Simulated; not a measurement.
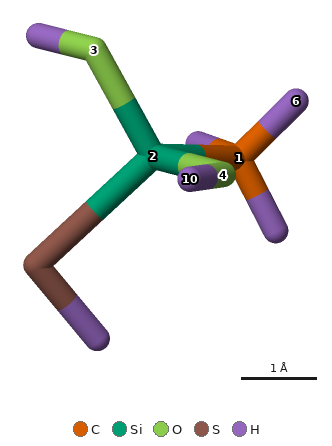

Figure 1. The starting structure (stick view, seen at a tilt; atoms are numbered from 1 in the order of the input). Bond lengths as drawn: C–H 1.09 Å, C–Si 1.85 Å, H–O 0.96 Å, H–S 1.34 Å, O–Si 1.63 to 1.64 Å and S–Si 2.15 Å.

**Molecular dynamics of CH6O2SSi (part 1 of 3)**

The run: molecular dynamics of CH6O2SSi, SMILES C[Si](O)(O)S. Method and program: RKS BLYP/def2-SVP.

The geometry comes from this level: PBE0-D4/def2-TZVP. Figures and captions count atoms from 1; the log counts them from 0 in places.

## Input file
```yaml
crystal:
  periodic: [false, false, false]
  atoms:
    - {symbol: C, position_ang: [-1.236305, 0.709077, 0.154602]}
    - {symbol: Si, position_ang: [0.429561, -0.090051, 0.106195]}
    - {symbol: O, position_ang: [0.975206, -0.596133, 1.569625]}
    - {symbol: O, position_ang: [1.460789, 1.053287, -0.438265]}
    - {symbol: S, position_ang: [0.436545, -1.861359, -1.108892]}
    - {symbol: H, position_ang: [-1.202267, 1.592130, 0.797651]}
    - {symbol: H, position_ang: [-1.989749, 0.021946, 0.544342]}
    - {symbol: H, position_ang: [-1.546055, 1.027765, -0.843118]}
    - {symbol: H, position_ang: [0.613317, -1.408298, 1.926411]}
    - {symbol: H, position_ang: [2.373551, 0.791577, -0.571514]}
    - {symbol: H, position_ang: [-0.249391, -1.296942, -2.116437]}
basis:
  gaussian: {orbitals: def2-SVP}
hamiltonian: {xc: {name: BLYP}}
md: {timestep: 2 fs, n_steps: 50, ensemble: nve, temperature: 700, initial_velocities: maxwell_boltzmann, seed: 203}
```

Run as:
```bash
dft run in.yaml --threads 4 --pin off --events-out ev --progress --plain --max-ram 10444MiB
```

## Log
```
Functional definition: BLYP
  name "BLYP"
  cite "Becke, Phys. Rev. A 38, 3098 (1988) doi:10.1103/PhysRevA.38.3098"
  cite "Lee, Yang & Parr, Phys. Rev. B 37, 785 (1988) doi:10.1103/PhysRevB.37.785"
  parameter beta = 0.0042
  parameter a = 0.04918
  parameter b = 0.132
  parameter c = 0.2533
  parameter d = 0.349
  exchange = b88_x(beta = beta)
  correlation = lyp_c(a = a, b = b, c = c, d = d)
1193 factors; their error is unknown
mean field evaluation 1: about -23916.9102 eV, gradient 9.3e1 eV
mean field evaluation 2: about -23870.8096 eV, gradient 1.7e2 eV
mean field evaluation 4: about -23933.4954 eV, gradient 1.1e1 eV
mean field evaluation 8: about -23933.7718 eV, gradient 2.5e-1 eV
mean field evaluation 16: about -23933.7041 eV, gradient 4.4e-4 eV
mean field -23933.70408160 eV, -879.5474021514 hartree, gradient 4.6e-5 eV, S^2 0.000000; 0 other end points of the search recorded, 0 dependent functions left out
the calculation of the forces begins
reference -23933.70439242 eV, -879.5474135738 hartree; 29, 29 occupied and 79, 79 virtual orbitals, 1193 factors
md step     0: t =     0.00 fs  T =   700.0 K  F+E_penalty+E_count = -23933.70408160 eV  E_kin = 0.814338 eV  conserved = -23932.88974360 eV  (29 SCF iters)
these checks for a lower state are left out or cut short: starts, cluster_reference, orbital_swaps, neighbouring_geometries, increment
1193 factors; their error is unknown
mean field -23933.49904079 eV, -879.5398670408 hartree, gradient 1.4e-5 eV, S^2 0.000000; 0 other end points of the search recorded, 0 dependent functions left out
the calculation of the forces begins
reference -23933.49935813 eV, -879.5398787028 hartree; 29, 29 occupied and 79, 79 virtual orbitals, 1193 factors
md step     1: t =     2.00 fs  T =   559.5 K  F+E_penalty+E_count = -23933.49904079 eV  E_kin = 0.650876 eV  conserved = -23932.84816519 eV  (30 SCF iters)
[... from here on the SCF iterations and repeated set-up lines of each step are left out, up to the last step ...]
md step     2: t =     4.00 fs  T =   466.8 K  F+E_penalty+E_count = -23933.39889933 eV  E_kin = 0.543063 eV  conserved = -23932.85583637 eV  (30 SCF iters)
md step     3: t =     6.00 fs  T =   449.2 K  F+E_penalty+E_count = -23933.39960761 eV  E_kin = 0.522596 eV  conserved = -23932.87701211 eV  (30 SCF iters)
md step     4: t =     8.00 fs  T =   329.4 K  F+E_penalty+E_count = -23933.21961643 eV  E_kin = 0.383241 eV  conserved = -23932.83637566 eV  (29 SCF iters)
md step     5: t =    10.00 fs  T =   385.3 K  F+E_penalty+E_count = -23933.30393469 eV  E_kin = 0.448233 eV  conserved = -23932.85570211 eV  (30 SCF iters)
md step     6: t =    12.00 fs  T =   476.7 K  F+E_penalty+E_count = -23933.43191634 eV  E_kin = 0.554508 eV  conserved = -23932.87740874 eV  (30 SCF iters)
md step     7: t =    14.00 fs  T =   413.8 K  F+E_penalty+E_count = -23933.32994087 eV  E_kin = 0.481439 eV  conserved = -23932.84850173 eV  (30 SCF iters)
md step     8: t =    16.00 fs  T =   465.5 K  F+E_penalty+E_count = -23933.39162929 eV  E_kin = 0.541483 eV  conserved = -23932.85014602 eV  (29 SCF iters)
md step     9: t =    18.00 fs  T =   533.5 K  F+E_penalty+E_count = -23933.50643395 eV  E_kin = 0.620690 eV  conserved = -23932.88574361 eV  (30 SCF iters)
md step    10: t =    20.00 fs  T =   431.1 K  F+E_penalty+E_count = -23933.33127426 eV  E_kin = 0.501519 eV  conserved = -23932.82975483 eV  (30 SCF iters)
md step    11: t =    22.00 fs  T =   520.3 K  F+E_penalty+E_count = -23933.48142483 eV  E_kin = 0.605242 eV  conserved = -23932.87618322 eV  (30 SCF iters)
md step    12: t =    24.00 fs  T =   518.8 K  F+E_penalty+E_count = -23933.45685806 eV  E_kin = 0.603547 eV  conserved = -23932.85331143 eV  (30 SCF iters)
md step    13: t =    26.00 fs  T =   424.3 K  F+E_penalty+E_count = -23933.36027116 eV  E_kin = 0.493649 eV  conserved = -23932.86662188 eV  (30 SCF iters)
md step    14: t =    28.00 fs  T =   344.0 K  F+E_penalty+E_count = -23933.25138154 eV  E_kin = 0.400178 eV  conserved = -23932.85120375 eV  (30 SCF iters)
md step    15: t =    30.00 fs  T =   346.8 K  F+E_penalty+E_count = -23933.26565092 eV  E_kin = 0.403429 eV  conserved = -23932.86222155 eV  (30 SCF iters)
md step    16: t =    32.00 fs  T =   355.6 K  F+E_penalty+E_count = -23933.26275678 eV  E_kin = 0.413687 eV  conserved = -23932.84906962 eV  (30 SCF iters)
md step    17: t =    34.00 fs  T =   387.9 K  F+E_penalty+E_count = -23933.31997826 eV  E_kin = 0.451225 eV  conserved = -23932.86875283 eV  (30 SCF iters)
md step    18: t =    36.00 fs  T =   403.2 K  F+E_penalty+E_count = -23933.31860943 eV  E_kin = 0.469091 eV  conserved = -23932.84951796 eV  (30 SCF iters)
md step    19: t =    38.00 fs  T =   467.2 K  F+E_penalty+E_count = -23933.43250374 eV  E_kin = 0.543509 eV  conserved = -23932.88899426 eV  (30 SCF iters)
md step    20: t =    40.00 fs  T =   353.2 K  F+E_penalty+E_count = -23933.24848929 eV  E_kin = 0.410928 eV  conserved = -23932.83756148 eV  (30 SCF iters)
md step    21: t =    42.00 fs  T =   368.5 K  F+E_penalty+E_count = -23933.29894536 eV  E_kin = 0.428715 eV  conserved = -23932.87023044 eV  (30 SCF iters)
md step    22: t =    44.00 fs  T =   390.4 K  F+E_penalty+E_count = -23933.32629890 eV  E_kin = 0.454143 eV  conserved = -23932.87215580 eV  (30 SCF iters)
md step    23: t =    46.00 fs  T =   332.6 K  F+E_penalty+E_count = -23933.23331128 eV  E_kin = 0.386964 eV  conserved = -23932.84634761 eV  (30 SCF iters)
md step    24: t =    48.00 fs  T =   428.2 K  F+E_penalty+E_count = -23933.35662474 eV  E_kin = 0.498143 eV  conserved = -23932.85848219 eV  (29 SCF iters)
md step    25: t =    50.00 fs  T =   535.8 K  F+E_penalty+E_count = -23933.52065050 eV  E_kin = 0.623328 eV  conserved = -23932.89732213 eV  (30 SCF iters)
md step    26: t =    52.00 fs  T =   417.1 K  F+E_penalty+E_count = -23933.32175895 eV  E_kin = 0.485220 eV  conserved = -23932.83653852 eV  (30 SCF iters)
md step    27: t =    54.00 fs  T =   456.0 K  F+E_penalty+E_count = -23933.40530627 eV  E_kin = 0.530468 eV  conserved = -23932.87483872 eV  (29 SCF iters)
md step    28: t =    56.00 fs  T =   463.7 K  F+E_penalty+E_count = -23933.41439925 eV  E_kin = 0.539440 eV  conserved = -23932.87495960 eV  (30 SCF iters)
md step    29: t =    58.00 fs  T =   372.7 K  F+E_penalty+E_count = -23933.28296829 eV  E_kin = 0.433566 eV  conserved = -23932.84940244 eV  (30 SCF iters)
md step    30: t =    60.00 fs  T =   389.2 K  F+E_penalty+E_count = -23933.32172630 eV  E_kin = 0.452827 eV  conserved = -23932.86889924 eV  (30 SCF iters)
md step    31: t =    62.00 fs  T =   367.3 K  F+E_penalty+E_count = -23933.28775326 eV  E_kin = 0.427299 eV  conserved = -23932.86045459 eV  (30 SCF iters)
md step    32: t =    64.00 fs  T =   315.2 K  F+E_penalty+E_count = -23933.23745178 eV  E_kin = 0.366739 eV  conserved = -23932.87071300 eV  (31 SCF iters)
md step    33: t =    66.00 fs  T =   300.8 K  F+E_penalty+E_count = -23933.20420502 eV  E_kin = 0.349905 eV  conserved = -23932.85429965 eV  (30 SCF iters)
md step    34: t =    68.00 fs  T =   367.3 K  F+E_penalty+E_count = -23933.29094354 eV  E_kin = 0.427288 eV  conserved = -23932.86365601 eV  (31 SCF iters)
md step    35: t =    70.00 fs  T =   420.1 K  F+E_penalty+E_count = -23933.35241042 eV  E_kin = 0.488715 eV  conserved = -23932.86369591 eV  (30 SCF iters)
md step    36: t =    72.00 fs  T =   427.4 K  F+E_penalty+E_count = -23933.36082747 eV  E_kin = 0.497225 eV  conserved = -23932.86360275 eV  (30 SCF iters)
md step    37: t =    74.00 fs  T =   461.0 K  F+E_penalty+E_count = -23933.39672050 eV  E_kin = 0.536305 eV  conserved = -23932.86041540 eV  (29 SCF iters)
md step    38: t =    76.00 fs  T =   457.0 K  F+E_penalty+E_count = -23933.41704940 eV  E_kin = 0.531692 eV  conserved = -23932.88535755 eV  (29 SCF iters)
md step    39: t =    78.00 fs  T =   295.5 K  F+E_penalty+E_count = -23933.17403338 eV  E_kin = 0.343787 eV  conserved = -23932.83024687 eV  (30 SCF iters)
md step    40: t =    80.00 fs  T =   340.8 K  F+E_penalty+E_count = -23933.27179002 eV  E_kin = 0.396502 eV  conserved = -23932.87528754 eV  (30 SCF iters)
md step    41: t =    82.00 fs  T =   346.7 K  F+E_penalty+E_count = -23933.27322134 eV  E_kin = 0.403304 eV  conserved = -23932.86991694 eV  (30 SCF iters)
md step    42: t =    84.00 fs  T =   275.1 K  F+E_penalty+E_count = -23933.16064283 eV  E_kin = 0.320061 eV  conserved = -23932.84058196 eV  (30 SCF iters)
md step    43: t =    86.00 fs  T =   346.8 K  F+E_penalty+E_count = -23933.26432715 eV  E_kin = 0.403433 eV  conserved = -23932.86089431 eV  (30 SCF iters)
md step    44: t =    88.00 fs  T =   416.9 K  F+E_penalty+E_count = -23933.36190509 eV  E_kin = 0.484967 eV  conserved = -23932.87693771 eV  (30 SCF iters)
md step    45: t =    90.00 fs  T =   396.6 K  F+E_penalty+E_count = -23933.29458760 eV  E_kin = 0.461434 eV  conserved = -23932.83315325 eV  (29 SCF iters)
md step    46: t =    92.00 fs  T =   522.9 K  F+E_penalty+E_count = -23933.48765572 eV  E_kin = 0.608282 eV  conserved = -23932.87937410 eV  (30 SCF iters)
md step    47: t =    94.00 fs  T =   524.7 K  F+E_penalty+E_count = -23933.46698128 eV  E_kin = 0.610424 eV  conserved = -23932.85655694 eV  (29 SCF iters)
md step    48: t =    96.00 fs  T =   466.7 K  F+E_penalty+E_count = -23933.41328224 eV  E_kin = 0.542910 eV  conserved = -23932.87037228 eV  (29 SCF iters)
md step    49: t =    98.00 fs  T =   366.7 K  F+E_penalty+E_count = -23933.26668665 eV  E_kin = 0.426628 eV  conserved = -23932.84005862 eV  (29 SCF iters)
these checks for a lower state are left out or cut short: starts, cluster_reference, orbital_swaps, neighbouring_geometries, increment
1193 factors; their error is unknown
mean field -23933.23644424 eV, -879.5302167954 hartree, gradient 1.9e-5 eV, S^2 0.000000; 0 other end points of the search recorded, 0 dependent functions left out
the calculation of the forces begins
reference -23933.23677642 eV, -879.5302290029 hartree; 29, 29 occupied and 79, 79 virtual orbitals, 1193 factors
1193 factors; their error is unknown
mean field evaluation 416: about -23933.3017 eV, gradient 1.3e0 eV
mean field -23933.23644424 eV, -879.5302167954 hartree, gradient 1.8e-5 eV, S^2 0.000000; 1 other end points of the search recorded, 0 dependent functions left out
the calculation of the forces begins
reference -23933.23677642 eV, -879.5302290029 hartree; 29, 29 occupied and 79, 79 virtual orbitals, 1193 factors
md step    50: t =   100.00 fs  T =   324.7 K  F+E_penalty+E_count = -23933.23644424 eV  E_kin = 0.377693 eV  conserved = -23932.85875170 eV  (30 SCF iters)
```

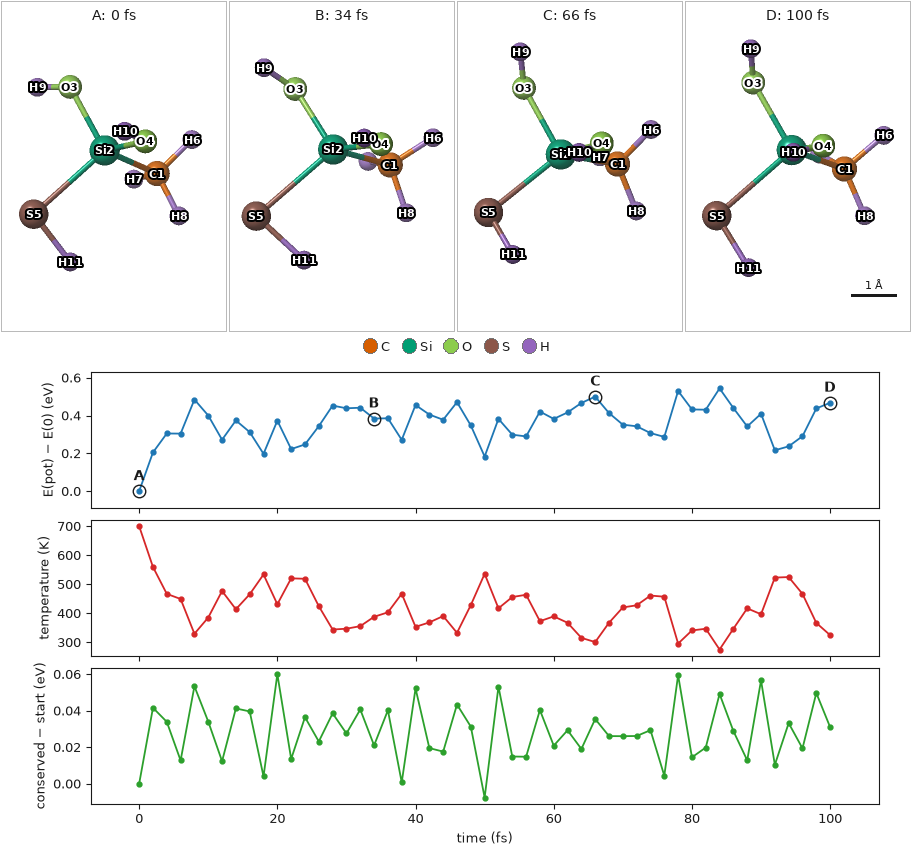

Figure 2. Frames of the molecular dynamics (ball-and-stick, seen at a tilt) above the curves, on which the letters mark them. The trajectory kept here has 51 frames over 100 fs. The temperature starts at 700 K, ranges from 275 to 700 K and averages 399 K over the second half. The potential energy ends 0.468 eV above its first value. The conserved quantity stays within 0.068 eV. After an unweighted best fit of the last frame on the first, the root-mean-square displacement is 0.48 Å, and H9 has moved furthest (1.01 Å).

```
Total energy: -23933.23677642 eV, -879.5302290029 hartree
Atom 0 at    -1.313693     0.796103     0.267671 Å, force    -0.109154     1.087669     1.201382 eV/Å
Atom 1 at     0.329998    -0.042003     0.139679 Å, force     2.955493    -1.237111     0.269879 eV/Å
Atom 2 at     0.887042    -0.639493     1.705009 Å, force    -0.865356     0.545560    -1.130238 eV/Å
Atom 3 at     1.579165     0.911950    -0.547864 Å, force    -0.594394     0.114808     0.359828 eV/Å
Atom 4 at     0.493064    -1.870351    -1.196308 Å, force    -0.459720     0.276992    -0.094172 eV/Å
Atom 5 at    -1.124287     1.803431     0.807040 Å, force    -0.203370    -1.012848    -0.625903 eV/Å
Atom 6 at    -1.880649     0.166477     1.047968 Å, force     0.018021     0.658918    -1.283934 eV/Å
Atom 7 at    -1.789836     1.043883    -0.737063 Å, force     0.081055    -0.612781     1.027189 eV/Å
Atom 8 at     1.774413    -0.446399     2.094293 Å, force    -0.577087     0.082076    -0.740459 eV/Å
Atom 9 at     2.290285     0.351261    -0.930983 Å, force    -0.371906     0.101057     0.121104 eV/Å
Atom 10 at     0.148534    -1.348663    -2.453083 Å, force     0.126417    -0.004339     0.895325 eV/Å
Dipole moment:     0.011449     0.310575    -0.001084 e Å
```

## Trajectory as extended XYZ (Å, eV, eV/Å), 51 frames, from step=0 to step=50
```
11
Properties=species:S:1:pos:R:3:forces:R:3 step=0 time_fs=0.0 energy=-23933.70408 temperature=700.0
C    -1.2363    0.7091    0.1546    0.0626  -0.0232  -0.0071
Si    0.4296   -0.0901    0.1062   -0.6347  -0.2563  -0.3221
O     0.9752   -0.5961    1.5696    0.6799   0.2607   0.8491
O     1.4608    1.0533   -0.4383    0.0691   1.1481  -0.3138
S     0.4365   -1.8614   -1.1089    0.2362  -0.7700  -0.0399
H    -1.2023    1.5921    0.7977   -0.0182   0.4511   0.3158
H    -1.9897    0.0219    0.5443   -0.4039  -0.3207   0.1928
H    -1.5461    1.0278   -0.8431   -0.1923   0.1807  -0.4913
H     0.6133   -1.4083    1.9264   -0.2697  -0.6515   0.3382
H     2.3736    0.7916   -0.5715    0.7443  -0.1975  -0.1061
H    -0.2494   -1.2969   -2.1164   -0.2732   0.1785  -0.4155
11
Properties=species:S:1:pos:R:3:forces:R:3 step=1 time_fs=2.0 energy=-23933.49904 temperature=559.5
C    -1.2269    0.7045    0.1509   -0.8783   1.3027   0.3745
Si    0.4385   -0.0886    0.1088   -1.0268  -0.2738  -0.5787
O     0.9650   -0.5897    1.5798   -0.2239  -2.0580   1.5127
O     1.4481    1.0585   -0.4412    1.0248   1.1299  -0.5213
S     0.4347   -1.8646   -1.1131    1.3863  -1.6271   1.7363
H    -1.1867    1.6293    0.8188    0.1135  -0.6578  -0.4383
H    -1.9792    0.0318    0.6487    0.1346   0.2761  -0.6298
H    -1.5514    1.1116   -0.8628    0.0101  -0.6560   0.7720
H     0.6008   -1.5034    1.8261    0.6608   1.4601  -0.2118
H     2.3703    0.7838   -0.5823    0.1153   0.0365  -0.0285
H    -0.1944   -1.3912   -2.1185   -1.3164   1.0675  -1.9871
11
Properties=species:S:1:pos:R:3:forces:R:3 step=2 time_fs=4.0 energy=-23933.39890 temperature=466.8
C    -1.2203    0.7040    0.1484   -1.1892   1.6935   0.8664
Si    0.4460   -0.0876    0.1105   -1.2855  -0.1617  -0.7028
O     0.9543   -0.5882    1.5936   -0.3449  -2.3960   1.0393
O     1.4379    1.0665   -0.4453    1.8855   0.9811  -0.6885
S     0.4345   -1.8699   -1.1153    0.7942  -1.1631   0.7826
H    -1.1668    1.6413    0.8232    0.2182  -0.8907  -0.5742
H    -1.9635    0.0522    0.7290    0.3432   0.5044  -1.1633
H    -1.5564    1.1704   -0.8529    0.0098  -1.0724   1.0292
H     0.6136   -1.5426    1.7177    0.7253   1.6011   0.1726
H     2.3716    0.7775   -0.5942   -0.5444   0.2830   0.0657
H    -0.1898   -1.4445   -2.1967   -0.6122   0.6206  -0.8270
11
Properties=species:S:1:pos:R:3:forces:R:3 step=3 time_fs=6.0 energy=-23933.39961 temperature=449.2
C    -1.2175    0.7091    0.1486   -0.5433   1.0899   1.1889
Si    0.4518   -0.0867    0.1113   -1.4373   0.1345  -0.7406
O     0.9428   -0.5925    1.6099    0.1742  -0.4795   0.2607
O     1.4322    1.0768   -0.4511    1.4266   0.9913  -0.5780
S     0.4353   -1.8765   -1.1165   -0.1196  -0.5615  -0.9162
H    -1.1385    1.6192    0.8055    0.3320  -0.1899  -0.0581
H    -1.9347    0.0920    0.7648   -0.0390   0.1445  -1.0494
H    -1.5609    1.1880   -0.8036   -0.2742  -0.8536   0.1632
H     0.6542   -1.5205    1.6160    0.1051  -0.5078   0.7100
H     2.3519    0.7820   -0.6035   -0.0265   0.1899  -0.0330
H    -0.2087   -1.4742   -2.3066    0.4021   0.0422   1.0525
11
Properties=species:S:1:pos:R:3:forces:R:3 step=4 time_fs=8.0 energy=-23933.21962 temperature=329.4
C    -1.2165    0.7176    0.1527    0.6999   0.0530   1.1858
Si    0.4556   -0.0857    0.1111   -1.4873   0.3926  -0.7204
O     0.9317   -0.5980    1.6269    0.3114   0.6042  -0.1654
O     1.4300    1.0896   -0.4583    0.5316   0.9875  -0.3392
S     0.4360   -1.8838   -1.1188   -0.4016  -0.3698  -1.5444
H    -1.0976    1.5898    0.7857    0.4340   0.9015   0.6950
H    -1.9074    0.1372    0.7603   -0.8219  -0.6059  -0.3053
H    -1.5760    1.1730   -0.7481   -0.7068  -0.1759  -1.2509
H     0.6987   -1.5178    1.5414   -0.1016  -1.6695   0.8136
H     2.3313    0.7938   -0.6141    0.7868  -0.0231  -0.1835
H    -0.2121   -1.5021   -2.3761    0.7556  -0.0946   1.8146
11
Properties=species:S:1:pos:R:3:forces:R:3 step=5 time_fs=10.0 energy=-23933.30393 temperature=385.3
C    -1.2132    0.7263    0.1606    0.9472   0.3341   0.7075
Si    0.4573   -0.0841    0.1099   -1.3396   0.3650  -0.6022
O     0.9213   -0.6020    1.6434   -0.2106  -1.5524  -0.7681
O     1.4291    1.1047   -0.4663    0.9140   0.5385  -0.3117
S     0.4361   -1.8916   -1.1230   -0.2179  -0.4055  -1.2240
H    -1.0400    1.5949    0.7925    0.2231   0.8123   0.5281
H    -1.9115    0.1593    0.7442   -1.0308  -0.8647   0.2231
H    -1.6182    1.1513   -0.7404   -0.4606  -0.0538  -1.0773
H     0.7394   -1.5791    1.4979    0.3812   0.6376   1.0180
H     2.3408    0.8047   -0.6318    0.1907   0.1509  -0.0687
H    -0.1867   -1.5337   -2.3762    0.6034   0.0380   1.5754
```

Timing: the run behind this (11 atoms in its input) took 36 s of wall time on 4 threads of Intel Xeon Platinum 8488C. The host was shared, so the time is rough. The program was a development build.
